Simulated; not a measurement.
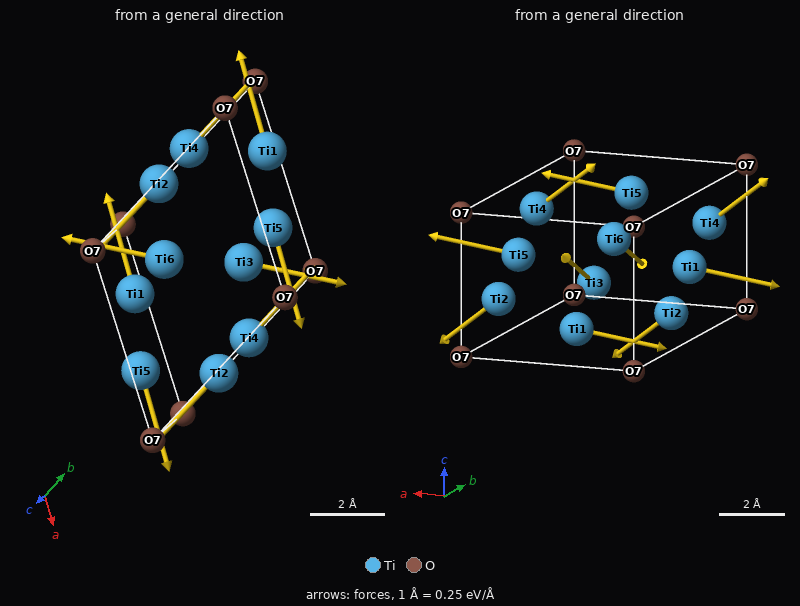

A spheres-only rendering, viewed from two general directions. The lines enclose the simulation cell; boundary atoms appear with their images. The arrows are the computed forces on the atoms.

System: Ti6O. Results below were computed with DFT PBEsol, scalar-relativistic, plane waves, PAW; the settings were plane-wave cutoff 420 eV, a 12×12×8 mesh of k-points, Gaussian smearing of 0.15 eV, no spin polarisation.

### Do the forces show a relaxed structure?

No. The atoms still feel forces of up to about 0.6 eV/Å, far above a usual threshold of 0.01 to 0.03 eV/Å.

It goes back to a structure as deposited in the Crystallography Open Database. The cell was then strained or its atoms displaced on purpose. It was the input of a calculation with the program.

The PBEsol single point behind this (7 atoms in its input) took 88 s (wall time) on 2 threads of Intel Xeon at 2.5 GHz (Skylake/Cascade Lake), with a peak memory of 0.82 GiB. The host was shared, so the time is rough. The program was a development build.
